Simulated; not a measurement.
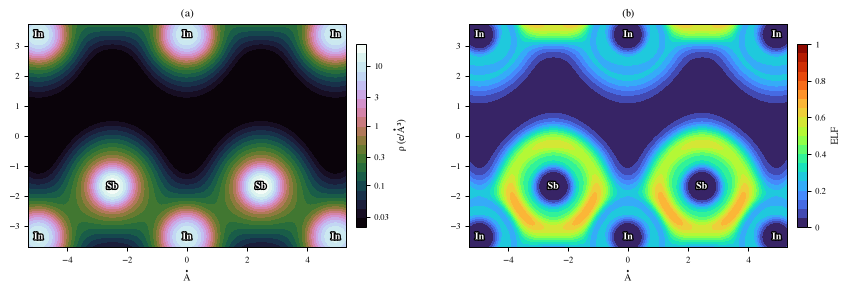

Figure 1: InSb. (a) valence electron density; (b) ELF on the (010) plane of the conventional cell.

Space group I-4m2; changed on purpose from its base cell (strain +0.080 along x and y, +0.040 along z, atoms carried along); computed pressure about −3 GPa in this cell.

Computed with an electronic-structure code, DFT PBE, scalar-relativistic, plane waves, PAW.

In a PAW calculation such maps are meaningful between the atoms, not at the nuclei.

Q: Interpret the plot.

A:
- The section cuts through In and Sb sites.
- In–Sb (2.99 Å): ρ at the midpoint is about 0.28 e/Å³; the ELF peaks at about 0.70 between the atoms.
- Between the atoms the lowest density in this plane is 0.005 e/Å³.

The PBE single point behind this (2 atoms in its input) needed 24 s of wall time on one thread of Intel Xeon Platinum 8488C (Sapphire Rapids), with a peak memory of 0.57 GiB. The host was shared, and the program was a development build.
